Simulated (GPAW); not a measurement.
# Momentum dependence of losses in GaSb

GaSb (space group F4̄3m, No. 216), a = 6.118 Å. GPAW computed the loss function with LDA in the random-phase approximation, with local fields, on 14 × 14 × 14 k-points and with Lorentzian lines of 0.40 eV full width. Each curve belongs to one momentum that the fast electron hands over, and is widened by a Gaussian of 0.8 eV, much as a spectrometer would do.

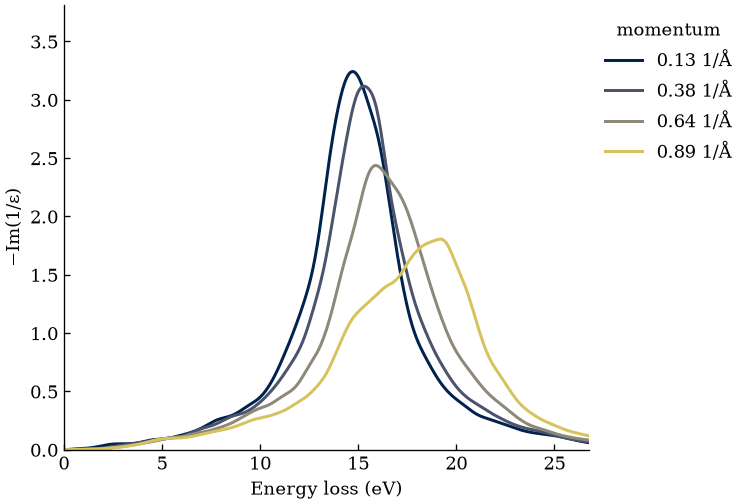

```
momentum (1/Å)  highest point (eV)  its height
          0.13                14.7        3.24
          0.38                15.3        3.12
          0.64                15.9        2.44
          0.89                19.2        1.81
```

The highest point moves up with momentum, from 14.7 to 19.2 eV. Such a step can come from weight that passes from one maximum to another, rather than from one excitation that shifts. The momentum points along a body diagonal of the cube.

Measured cost of this study's runs, whether or not they are used above (GPAW, LDA, GaSb, 2 atoms, cutoff 450 eV), all on 1 thread of Arm Neoverse V1, shared host:

| run | k-mesh | local-field cutoff | wall time |
| --- | --- | --- | --- |
| SCF | 6×6×6 | – | 6.2 s |
| states at fixed density | 14×14×14 | – | 3.1 min |
| loss spectrum | 14×14×14 | 50 eV | 3.1 min |

Each time is that of one step. Some steps read the files of earlier runs, which need not all be listed here.
